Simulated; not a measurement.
# C₃H₇N: single points with varied inputs

How do the results and run time of C₃H₇N respond when the settings are drawn wide?

Program: an electronic-structure code, Gaussian basis. Level of theory: the settings change from run to run. These are calculated values, not measurements.

### Step 1. The geometry

An earlier PBE0-D4 in a triple-zeta def2 set relaxation fixed the geometry.

11 atoms, charge 0, spin multiplicity 1.

Atoms are counted from 1 here; the program's logs count them from 0.

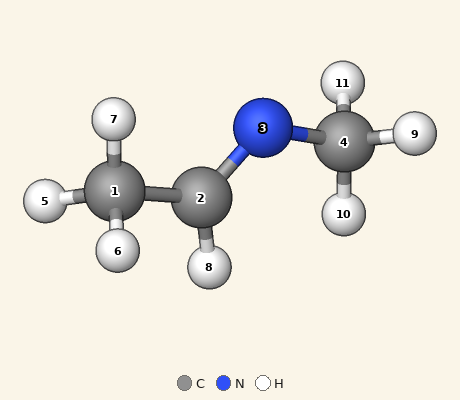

The structure; carbon grey, nitrogen blue, hydrogen white; atoms are numbered from 1 in the order of the file.

### Step 2. B2PLYP/cc-pVTZ-DK

in.yaml

```yaml
crystal:
  periodic: [false, false, false]
  atoms:
    - {symbol: C, position_ang: [-1.291392, 1.149853, -0.650919]}
    - {symbol: C, position_ang: [-0.451402, 0.028502, -0.151009]}
    - {symbol: N, position_ang: [0.748343, 0.185319, 0.198657]}
    - {symbol: C, position_ang: [1.472961, -0.965075, 0.668325]}
    - {symbol: H, position_ang: [-1.659957, 0.931832, -1.658150]}
    - {symbol: H, position_ang: [-2.172555, 1.280284, -0.014866]}
    - {symbol: H, position_ang: [-0.717413, 2.075626, -0.667836]}
    - {symbol: H, position_ang: [-0.933579, -0.962603, -0.099768]}
    - {symbol: H, position_ang: [1.832261, -0.776109, 1.683747]}
    - {symbol: H, position_ang: [0.879308, -1.891509, 0.668238]}
    - {symbol: H, position_ang: [2.358625, -1.113018, 0.044181]}
basis:
  gaussian: {orbitals: cc-pVTZ-DK}
hamiltonian: {xc: {name: B2PLYP}}
output: {forces: true}
```

Run with:

```bash
dft run in.yaml --threads 2 --pin off --events-out ev --progress --plain --max-ram 4352MiB
```

The program printed (excerpt; [...] marks lines left out):

```text
Functional definition: B2PLYP
  name "B2PLYP"
  cite "Grimme, J. Chem. Phys. 124, 034108 (2006) doi:10.1063/1.2148954"
  cite "Becke, Phys. Rev. A 38, 3098 (1988) doi:10.1103/PhysRevA.38.3098"
  cite "Lee, Yang & Parr, Phys. Rev. B 37, 785 (1988) doi:10.1103/PhysRevB.37.785"
[...]
1231 factors; integrals over basis functions are off by at most 1.2e-3 eV
[...]
mean field -4707.73476010 eV, -173.0060614163 hartree, gradient 4.6e-6 eV, S^2 0.000000; 0 other end points of the search recorded, 0 dependent functions left out
4 core orbitals not correlated: weight in the atoms' cores, before any rotation towards them, 1.000 or more for the frozen orbitals, at most 0.000 for the correlated occupied ones
reference -4707.73492499 eV, -173.0060674761 hartree; 12, 12 occupied and 202, 202 virtual orbitals, 1231 factors
second order -23.71080312 eV of doubles, -0.00000000 eV of singles
[...]
Total energy: -4714.13684184 eV, -173.2413335807 hartree
Relativity: scalar
Atom 0 at    -1.291392     1.149853    -0.650919 Å, force    -0.180785     0.197348    -0.098514 eV/Å
Atom 1 at    -0.451402     0.028502    -0.151009 Å, force    -0.335113    -0.280908    -0.052387 eV/Å
Atom 2 at     0.748343     0.185319     0.198657 Å, force     0.236965     0.294988     0.018104 eV/Å
Atom 3 at     1.472961    -0.965075     0.668325 Å, force     0.266800    -0.316607     0.147216 eV/Å
Atom 4 at    -1.659957     0.931832    -1.658150 Å, force     0.038504     0.030045     0.095993 eV/Å
Atom 5 at    -2.172555     1.280284    -0.014866 Å, force     0.087512    -0.004946    -0.062730 eV/Å
Atom 6 at    -0.717413     2.075626    -0.667836 Å, force    -0.059977    -0.095528     0.002663 eV/Å
Atom 7 at    -0.933579    -0.962603    -0.099768 Å, force     0.041003     0.107256    -0.006510 eV/Å
Atom 8 at     1.832261    -0.776109     1.683747 Å, force    -0.046867    -0.026354    -0.110593 eV/Å
Atom 9 at     0.879308    -1.891509     0.668238 Å, force     0.054667     0.088191    -0.000251 eV/Å
Atom 10 at     2.358625    -1.113018     0.044181 Å, force    -0.102708     0.006516     0.067010 eV/Å
Dipole moment:    -0.211375    -0.199396    -0.025662 e Å
```

Wall time 16 s (2 threads of Arm Neoverse V1, shared host); peak memory 0.67 GiB.

Largest force 0.440 eV/Å, dipole 1.40 D.

### Step 3. rPW86-PBE/def2-TZVP

This run has charge +1, multiplicity 2, atoms shaken by 0.08 Å, D3(BJ) with three-body dispersion, the search for lower states set to light.

in.yaml

```yaml
crystal:
  periodic: [false, false, false]
  atoms:
    - {symbol: C, position_ang: [-1.351006, 1.162667, -0.720254]}
    - {symbol: C, position_ang: [-0.663209, 0.059136, -0.181674]}
    - {symbol: N, position_ang: [0.710297, 0.121472, 0.307234]}
    - {symbol: C, position_ang: [1.459084, -1.038754, 0.615342]}
    - {symbol: H, position_ang: [-1.496494, 0.715641, -1.603321]}
    - {symbol: H, position_ang: [-2.423398, 1.288058, -0.004819]}
    - {symbol: H, position_ang: [-0.753075, 2.059518, -0.567053]}
    - {symbol: H, position_ang: [-1.110165, -1.034084, -0.120910]}
    - {symbol: H, position_ang: [1.888140, -0.829925, 1.728152]}
    - {symbol: H, position_ang: [0.978777, -1.824649, 0.471857]}
    - {symbol: H, position_ang: [2.331253, -1.210218, 0.074168]}
basis:
  gaussian: {orbitals: def2-TZVP}
total_charge: 1
magnetization: {spin_polarized: true, initial_magnetization: 1}
hamiltonian: {xc: {name: rPW86-PBE}, dispersion: d3bjatm}
scf: {lower_state_search: light}
```

Same command.

The program printed:

```text
Functional definition: rPW86-PBE
  name "rPW86-PBE"
  cite "Murray, Lee & Langreth, J. Chem. Theory Comput. 5, 2754 (2009) doi:10.1021/ct900365q"
  cite "Perdew, Burke & Ernzerhof, Phys. Rev. Lett. 77, 3865 (1996) doi:10.1103/PhysRevLett.77.3865"
  parent pbe
  exchange = rpw86_x
  correlation = pbe_c
1003 factors; their error is unknown
mean field evaluation 1: about -4695.4832 eV, gradient 6.5e1 eV
mean field evaluation 2: about -4663.9488 eV, gradient 9.6e1 eV
mean field evaluation 4: about -4714.8151 eV, gradient 1.0e1 eV
mean field evaluation 8: about -4715.3437 eV, gradient 4.9e-1 eV
mean field evaluation 16: about -4715.3103 eV, gradient 5.5e-3 eV
mean field evaluation 32: about -4714.5773 eV, gradient 7.3e0 eV
mean field -4715.31025795 eV, -173.2844558276 hartree, gradient 2.2e-5 eV, S^2 0.753234; 3 other end points of the search recorded, 0 dependent functions left out
reference -4715.31036334 eV, -173.2844597007 hartree; 16, 15 occupied and 150, 151 virtual orbitals, 1003 factors
Total energy: -4715.48290827 eV, -173.2908006100 hartree
```

Run time: 13 s. Hardware: 2 threads of Arm Neoverse V1, shared host; peak memory 0.42 GiB.

⟨S²⟩ 0.753.

### Step 4. B97M-V/cc-pVTZ

Options: multiplicity 3, the search for lower states set to off.

in.yaml

```yaml
crystal:
  periodic: [false, false, false]
  atoms:
    - {symbol: C, position_ang: [-1.291392, 1.149853, -0.650919]}
    - {symbol: C, position_ang: [-0.451402, 0.028502, -0.151009]}
    - {symbol: N, position_ang: [0.748343, 0.185319, 0.198657]}
    - {symbol: C, position_ang: [1.472961, -0.965075, 0.668325]}
    - {symbol: H, position_ang: [-1.659957, 0.931832, -1.658150]}
    - {symbol: H, position_ang: [-2.172555, 1.280284, -0.014866]}
    - {symbol: H, position_ang: [-0.717413, 2.075626, -0.667836]}
    - {symbol: H, position_ang: [-0.933579, -0.962603, -0.099768]}
    - {symbol: H, position_ang: [1.832261, -0.776109, 1.683747]}
    - {symbol: H, position_ang: [0.879308, -1.891509, 0.668238]}
    - {symbol: H, position_ang: [2.358625, -1.113018, 0.044181]}
basis:
  gaussian: {orbitals: cc-pVTZ}
magnetization: {spin_polarized: true, initial_magnetization: 2}
hamiltonian: {xc: {name: B97M-V}}
scf: {lower_state_search: off}
output: {forces: true}
```

The command is unchanged.

The program printed:

```text
Functional definition: B97M-V
  name "B97M-V"
  cite "Mardirossian & Head-Gordon, J. Chem. Phys. 142, 074111 (2015) doi:10.1063/1.4907719"
  cite "Becke, J. Chem. Phys. 107, 8554 (1997) doi:10.1063/1.475007"
  cite "Vydrov & Van Voorhis, J. Chem. Phys. 133, 244103 (2010) doi:10.1063/1.3521275"
  # Of w^i u^j: cxij and so on, Table III.
  parameter cx00 = 1.000
  parameter cx01 = 1.308
  parameter cx02 = 1.901
  parameter cx10 = 0.416
  parameter cx11 = 3.070
  parameter css00 = 1.000
  parameter css02 = -1.855
  parameter css10 = -5.668
  parameter css32 = -20.497
  parameter css42 = -20.364
  parameter cos00 = 1.000
  parameter cos01 = 1.573
  parameter cos03 = -6.298
  parameter cos10 = 2.535
  parameter cos32 = -6.427
  parameter b = 6.0
  parameter c = 0.01
  gx(w, u) = cx00 + cx01*u + cx02*u^2 + (cx10 + cx11*u)*w
  gss(w, u) = css00 + css02*u^2 + css10*w + (css32*w^3 + css42*w^4)*u^2
  gos(w, u) = cos00 + cos01*u + cos03*u^3 + cos10*w + cos32*w^3*u^2
  exchange = spin_sum(e_x_unif_s*gx(b97_w, b97_u_x))
  correlation = spin_sum(e_c_pw_mod_same_spin*gss(b97_w, b97_u_same))
      + integral(e_c_pw_mod_opposite_spin*gos(b97_w_opposite, b97_u_opposite)) + vv10(b, c)
these checks for a lower state are left out or cut short: stability, starts, cluster_reference, orbital_swaps, neighbouring_geometries, increment
1087 factors; their error is unknown
mean field evaluation 1: about -4702.4552 eV, gradient 4.3e1 eV
mean field evaluation 2: about -4686.9575 eV, gradient 6.2e1 eV
mean field evaluation 4: about -4711.4514 eV, gradient 3.9e0 eV
mean field evaluation 8: about -4711.5453 eV, gradient 3.4e-1 eV
mean field evaluation 16: about -4711.5210 eV, gradient 4.3e-4 eV
mean field -4711.52095907 eV, -173.1452016624 hartree, gradient 4.6e-6 eV, S^2 2.007828; 0 other end points of the search recorded, 0 dependent functions left out
the calculation of the forces begins
reference -4711.52101658 eV, -173.1452037757 hartree; 17, 15 occupied and 201, 203 virtual orbitals, 1087 factors
Total energy: -4711.52101658 eV, -173.1452037757 hartree
Atom 0 at    -1.291392     1.149853    -0.650919 Å, force    -0.298116    -0.287972    -0.028540 eV/Å
Atom 1 at    -0.451402     0.028502    -0.151009 Å, force    -6.151680     0.887813    -2.150397 eV/Å
Atom 2 at     0.748343     0.185319     0.198657 Å, force     3.927797    -3.137440     1.898559 eV/Å
Atom 3 at     1.472961    -0.965075     0.668325 Å, force     2.173603     1.423456     0.401236 eV/Å
Atom 4 at    -1.659957     0.931832    -1.658150 Å, force    -0.000030     0.314503     0.014102 eV/Å
Atom 5 at    -2.172555     1.280284    -0.014866 Å, force     0.038255     0.289943    -0.126428 eV/Å
Atom 6 at    -0.717413     2.075626    -0.667836 Å, force    -0.213754    -0.102138    -0.047176 eV/Å
Atom 7 at    -0.933579    -0.962603    -0.099768 Å, force     0.661768     0.565731     0.093042 eV/Å
Atom 8 at     1.832261    -0.776109     1.683747 Å, force    -0.017843    -0.374826     0.001249 eV/Å
Atom 9 at     0.879308    -1.891509     0.668238 Å, force    -0.063267     0.772056    -0.181663 eV/Å
Atom 10 at     2.358625    -1.113018     0.044181 Å, force    -0.056734    -0.351127     0.126016 eV/Å
Dipole moment:     0.141026    -0.215058     0.089269 e Å
Checks for a lower state left out: stability, starts, cluster_reference, orbital_swaps, neighbouring_geometries, increment
```

Wall time 13 s (2 threads of Arm Neoverse V1, shared host); peak memory 0.42 GiB.

Largest force 6.577 eV/Å, dipole 1.31 D, ⟨S²⟩ 2.008.

### Step 5. revPBE0/aug-pcseg-2

This run has relativity set to none.

Changes to in.yaml since step 4:

```diff
@@ -15,6 +15,4 @@
 basis:
-  gaussian: {orbitals: cc-pVTZ}
-magnetization: {spin_polarized: true, initial_magnetization: 2}
-hamiltonian: {xc: {name: B97M-V}}
-scf: {lower_state_search: off}
+  gaussian: {orbitals: aug-pcseg-2}
+hamiltonian: {xc: {name: revPBE0}, pseudopotentials: {relativity: none}}
 output: {forces: true}
```

The command is unchanged.

The program printed (excerpt; [...] marks lines left out):

```text
Functional definition: revPBE0
  name "revPBE0"
  cite "Zhang & Yang, Phys. Rev. Lett. 80, 890 (1998) doi:10.1103/PhysRevLett.80.890"
  cite "Adamo & Barone, J. Chem. Phys. 110, 6158 (1999) doi:10.1063/1.478522"
  cite "Perdew, Burke & Ernzerhof, Phys. Rev. Lett. 77, 3865 (1996) doi:10.1103/PhysRevLett.77.3865"
[...]
1223 factors; their error is unknown
[...]
mean field -4714.42377054 eV, -173.2518780162 hartree, gradient 1.6e-5 eV, S^2 0.000000; 0 other end points of the search recorded, 0 dependent functions left out
[...]
reference -4714.42383176 eV, -173.2518802659 hartree; 16, 16 occupied and 329, 329 virtual orbitals, 1223 factors
Total energy: -4714.42383176 eV, -173.2518802659 hartree
Atom 0 at    -1.291392     1.149853    -0.650919 Å, force    -0.091276     0.128196    -0.056282 eV/Å
Atom 1 at    -0.451402     0.028502    -0.151009 Å, force    -0.133633    -0.125157    -0.020135 eV/Å
Atom 2 at     0.748343     0.185319     0.198657 Å, force     0.110904     0.108332     0.016701 eV/Å
Atom 3 at     1.472961    -0.965075     0.668325 Å, force     0.112914    -0.138841     0.061185 eV/Å
Atom 4 at    -1.659957     0.931832    -1.658150 Å, force    -0.001873     0.009065     0.007787 eV/Å
Atom 5 at    -2.172555     1.280284    -0.014866 Å, force     0.003411     0.003802    -0.010628 eV/Å
Atom 6 at    -0.717413     2.075626    -0.667836 Å, force    -0.027530    -0.004354    -0.006531 eV/Å
Atom 7 at    -0.933579    -0.962603    -0.099768 Å, force     0.002989     0.026632    -0.002019 eV/Å
Atom 8 at     1.832261    -0.776109     1.683747 Å, force    -0.000081    -0.009235    -0.010558 eV/Å
Atom 9 at     0.879308    -1.891509     0.668238 Å, force     0.030405     0.009675     0.008076 eV/Å
Atom 10 at     2.358625    -1.113018     0.044181 Å, force    -0.006230    -0.008115     0.012403 eV/Å
Dipole moment:    -0.233536    -0.201700    -0.032282 e Å
```

Wall time 13 s (2 threads of Arm Neoverse V1, shared host); peak memory 1.1 GiB.

Largest force 0.189 eV/Å, dipole 1.49 D.

### Step 6. B2GP-PLYP/cc-pVDZ

Options: unrestricted orbitals, atoms shaken by 0.03 Å.

in.yaml

```yaml
crystal:
  periodic: [false, false, false]
  atoms:
    - {symbol: C, position_ang: [-1.283610, 1.143813, -0.641267]}
    - {symbol: C, position_ang: [-0.411211, 0.027357, -0.151356]}
    - {symbol: N, position_ang: [0.746676, 0.176066, 0.169199]}
    - {symbol: C, position_ang: [1.461110, -1.017818, 0.696808]}
    - {symbol: H, position_ang: [-1.656930, 0.916463, -1.636992]}
    - {symbol: H, position_ang: [-2.189334, 1.279530, -0.007236]}
    - {symbol: H, position_ang: [-0.641268, 2.078870, -0.640127]}
    - {symbol: H, position_ang: [-0.934358, -0.987027, -0.094179]}
    - {symbol: H, position_ang: [1.847453, -0.789714, 1.629953]}
    - {symbol: H, position_ang: [0.815374, -1.888955, 0.665484]}
    - {symbol: H, position_ang: [2.360606, -1.142394, 0.076875]}
basis:
  gaussian: {orbitals: cc-pVDZ}
magnetization: {spin_polarized: true, initial_magnetization: 0}
hamiltonian: {xc: {name: B2GP-PLYP}}
output: {forces: true}
```

Same command.

The program printed (excerpt; [...] marks lines left out):

```text
Functional definition: B2GP-PLYP
  name "B2GP-PLYP"
  cite "Karton, Tarnopolsky, Lamère, Schatz & Martin, J. Phys. Chem. A 112, 12868 (2008) doi:10.1021/jp801805p"
  cite "Becke, Phys. Rev. A 38, 3098 (1988) doi:10.1103/PhysRevA.38.3098"
  cite "Lee, Yang & Parr, Phys. Rev. B 37, 785 (1988) doi:10.1103/PhysRevB.37.785"
[...]
829 factors; integrals over basis functions are off by at most 1.1e-3 eV
[...]
mean field -4701.32895987 eV, -172.7706525999 hartree, gradient 6.5e-6 eV, S^2 0.000000; 0 other end points of the search recorded, 0 dependent functions left out
4 core orbitals not correlated: weight in the atoms' cores, before any rotation towards them, 1.000 or more for the frozen orbitals, at most 0.000 for the correlated occupied ones
reference -4701.32906951 eV, -172.7706566293 hartree; 12, 12 occupied and 75, 75 virtual orbitals, 829 factors
[...]
Atom 1 at    -0.411211     0.027357    -0.151356 Å, force    -5.403723    -1.512754    -1.159223 eV/Å
Atom 2 at     0.746676     0.176066     0.169199 Å, force     5.159968     0.005012     1.893236 eV/Å
Atom 3 at     1.461110    -1.017818     0.696808 Å, force    -0.552387     1.179060    -3.041152 eV/Å
Atom 4 at    -1.656930     0.916463    -1.636992 Å, force    -0.041204     0.040129    -0.506263 eV/Å
Atom 5 at    -2.189334     1.279530    -0.007236 Å, force     0.497534    -0.037964    -0.080558 eV/Å
Atom 6 at    -0.641268     2.078870    -0.640127 Å, force    -0.910701    -0.787704    -0.126866 eV/Å
Atom 7 at    -0.934358    -0.987027    -0.094179 Å, force     0.336476     0.647296    -0.002886 eV/Å
Atom 8 at     1.847453    -0.789714     1.629953 Å, force     0.531877     0.401569     2.545548 eV/Å
Atom 9 at     0.815374    -1.888955     0.665484 Å, force    -0.118114    -0.646056     0.208288 eV/Å
Atom 10 at     2.360606    -1.142394     0.076875 Å, force    -0.119477    -0.335479    -0.211138 eV/Å
Dipole moment:    -0.148219    -0.204063     0.010190 e Å
```

Wall time 8 s (2 threads of Arm Neoverse V1, shared host); peak memory 0.42 GiB.

Largest force 5.730 eV/Å, dipole 1.21 D, ⟨S²⟩ 0.000.

### Step 7. B97M-V/6-31G*

This run has atoms shaken by 0.08 Å, finite nuclei.

in.yaml

```yaml
crystal:
  periodic: [false, false, false]
  atoms:
    - {symbol: C, position_ang: [-1.188249, 1.157741, -0.653029]}
    - {symbol: C, position_ang: [-0.438532, 0.098360, -0.234948]}
    - {symbol: N, position_ang: [0.811419, 0.137176, 0.215035]}
    - {symbol: C, position_ang: [1.481654, -0.877157, 0.704804]}
    - {symbol: H, position_ang: [-1.529196, 0.982362, -1.675038]}
    - {symbol: H, position_ang: [-2.195647, 1.341313, -0.148563]}
    - {symbol: H, position_ang: [-0.609512, 2.146627, -0.706735]}
    - {symbol: H, position_ang: [-0.944540, -1.052689, -0.080855]}
    - {symbol: H, position_ang: [1.955594, -0.728624, 1.745603]}
    - {symbol: H, position_ang: [0.996253, -1.869963, 0.730767]}
    - {symbol: H, position_ang: [2.252633, -1.116371, 0.034355]}
basis:
  gaussian: {orbitals: "6-31G*", nuclear_model: gaussian}
hamiltonian: {xc: {name: B97M-V}}
output: {forces: true}
```

Same command.

The program printed (excerpt; [...] marks lines left out):

```text
Functional definition: B97M-V
  name "B97M-V"
  cite "Mardirossian & Head-Gordon, J. Chem. Phys. 142, 074111 (2015) doi:10.1063/1.4907719"
  cite "Becke, J. Chem. Phys. 107, 8554 (1997) doi:10.1063/1.475007"
  cite "Vydrov & Van Voorhis, J. Chem. Phys. 133, 244103 (2010) doi:10.1063/1.3521275"
  # Of w^i u^j: cxij and so on, Table III.
[...]
  gx(w, u) = cx00 + cx01*u + cx02*u^2 + (cx10 + cx11*u)*w
  gss(w, u) = css00 + css02*u^2 + css10*w + (css32*w^3 + css42*w^4)*u^2
  gos(w, u) = cos00 + cos01*u + cos03*u^3 + cos10*w + cos32*w^3*u^2
[...]
      + integral(e_c_pw_mod_opposite_spin*gos(b97_w_opposite, b97_u_opposite)) + vv10(b, c)
989 factors; their error is unknown
[...]
mean field -4712.90682278 eV, -173.1961312141 hartree, gradient 1.4e-5 eV, S^2 0.000000; 0 other end points of the search recorded, 0 dependent functions left out
[...]
Atom 1 at    -0.438532     0.098360    -0.234948 Å, force     5.207910    -7.091533     4.649136 eV/Å
Atom 2 at     0.811419     0.137176     0.215035 Å, force    -5.966320     5.277049    -2.756255 eV/Å
Atom 3 at     1.481654    -0.877157     0.704804 Å, force     1.749688    -4.300793     2.861556 eV/Å
Atom 4 at    -1.529196     0.982362    -1.675038 Å, force    -0.044408    -0.021760    -0.403303 eV/Å
Atom 5 at    -2.195647     1.341313    -0.148563 Å, force     1.419059    -0.391232    -0.040908 eV/Å
Atom 6 at    -0.609512     2.146627    -0.706735 Å, force    -0.720582    -1.438821     0.371476 eV/Å
Atom 7 at    -0.944540    -1.052689    -0.080855 Å, force     0.688498     2.813228    -0.737407 eV/Å
Atom 8 at     1.955594    -0.728624     1.745603 Å, force    -0.659909     0.184824    -1.484453 eV/Å
Atom 9 at     0.996253    -1.869963     0.730767 Å, force    -0.831721    -0.090740     0.401566 eV/Å
Atom 10 at     2.252633    -1.116371     0.034355 Å, force     2.011802    -0.045647    -0.819969 eV/Å
Dipole moment:    -0.234265    -0.046672    -0.099783 e Å
```

It took 6.5 s on 2 threads of Arm Neoverse V1, shared host; peak memory 0.42 GiB.

Largest force 9.951 eV/Å, dipole 1.24 D.

### Step 8. r2SCAN50/def2-SVPD

This run has unrestricted orbitals, atoms shaken by 0.08 Å, a point charge of 1.00 e beside it, D3(BJ) with three-body dispersion, relativity set to scalar, high accuracy.

in.yaml

```yaml
crystal:
  periodic: [false, false, false]
  atoms:
    - {symbol: C, position_ang: [-1.303607, 1.312505, -0.520734]}
    - {symbol: C, position_ang: [-0.428992, 0.004552, -0.291837]}
    - {symbol: N, position_ang: [0.678162, 0.282500, 0.219471]}
    - {symbol: C, position_ang: [1.587777, -0.830700, 0.616555]}
    - {symbol: H, position_ang: [-1.635321, 0.903804, -1.559482]}
    - {symbol: H, position_ang: [-2.279505, 1.299600, 0.034356]}
    - {symbol: H, position_ang: [-0.670572, 2.075967, -0.671685]}
    - {symbol: H, position_ang: [-0.906100, -0.976135, -0.135222]}
    - {symbol: H, position_ang: [1.931802, -0.866082, 1.643838]}
    - {symbol: H, position_ang: [0.768892, -1.985331, 0.710731]}
    - {symbol: H, position_ang: [2.401592, -1.134603, -0.069929]}
basis:
  gaussian: {orbitals: def2-SVPD, point_charges: [{charge: 1.00, position_ang: [5.576, 0.796, 0.233]}]}
magnetization: {spin_polarized: true, initial_magnetization: 0}
hamiltonian: {xc: {name: r2SCAN50}, dispersion: d3bjatm, pseudopotentials: {relativity: scalar}}
accuracy: high
output: {forces: true}
```

Same command.

The program printed (excerpt; [...] marks lines left out):

```text
Functional definition: r2SCAN50
  name "r2SCAN50"
  cite "Bursch, Neugebauer, Ehlert & Grimme, J. Chem. Phys. 156, 134105 (2022) doi:10.1063/5.0086040"
  cite "Furness, Kaplan, Ning, Perdew & Sun, J. Phys. Chem. Lett. 11, 8208 (2020) doi:10.1021/acs.jpclett.0c02405"
  cite "Furness, Kaplan, Ning, Perdew & Sun, J. Phys. Chem. Lett. 11, 9248 (2020) doi:10.1021/acs.jpclett.0c03077"
  parent r2scan
[...]
2835 factors; integrals over basis functions are off by at most 3.2e-9 eV
[...]
mean field -4707.06212396 eV, -172.9813424941 hartree, gradient 5.6e-8 eV, S^2 0.000000; 0 other end points of the search recorded, 0 dependent functions left out
[...]
reference -4707.06212573 eV, -172.9813425592 hartree; 16, 16 occupied and 120, 120 virtual orbitals, 2835 factors
Total energy: -4707.12241342 eV, -172.9835580910 hartree
Relativity: scalar
[...]
Atom 1 at    -0.428992     0.004552    -0.291837 Å, force    -1.885589     3.418064     3.305375 eV/Å
Atom 2 at     0.678162     0.282500     0.219471 Å, force     3.672041    -2.091696     0.057294 eV/Å
Atom 3 at     1.587777    -0.830700     0.616555 Å, force    -4.539345    -3.681275    -0.286457 eV/Å
Atom 4 at    -1.635321     0.903804    -1.559482 Å, force    -0.064605     1.734368     1.102675 eV/Å
Atom 5 at    -2.279505     1.299600     0.034356 Å, force     1.463225     0.547414    -0.077860 eV/Å
Atom 6 at    -0.670572     2.075967    -0.671685 Å, force     1.823826     3.271661     0.126047 eV/Å
Atom 7 at    -0.906100    -0.976135    -0.135222 Å, force     0.214161    -0.012327    -0.930242 eV/Å
Atom 8 at     1.931802    -0.866082     1.643838 Å, force     0.109577     0.963372     0.167453 eV/Å
Atom 9 at     0.768892    -1.985331     0.710731 Å, force     2.735667     3.289658    -0.578416 eV/Å
Atom 10 at     2.401592    -1.134603    -0.069929 Å, force    -0.560006     0.617929     0.028295 eV/Å
Dipole moment:    -0.465774    -0.225241    -0.077668 e Å
```

It took 23 s on 2 threads of Arm Neoverse V1, shared host; peak memory 0.81 GiB.

Largest force 9.050 eV/Å, dipole 2.51 D, ⟨S²⟩ 0.000.

(Continued in part 2 of 2.)
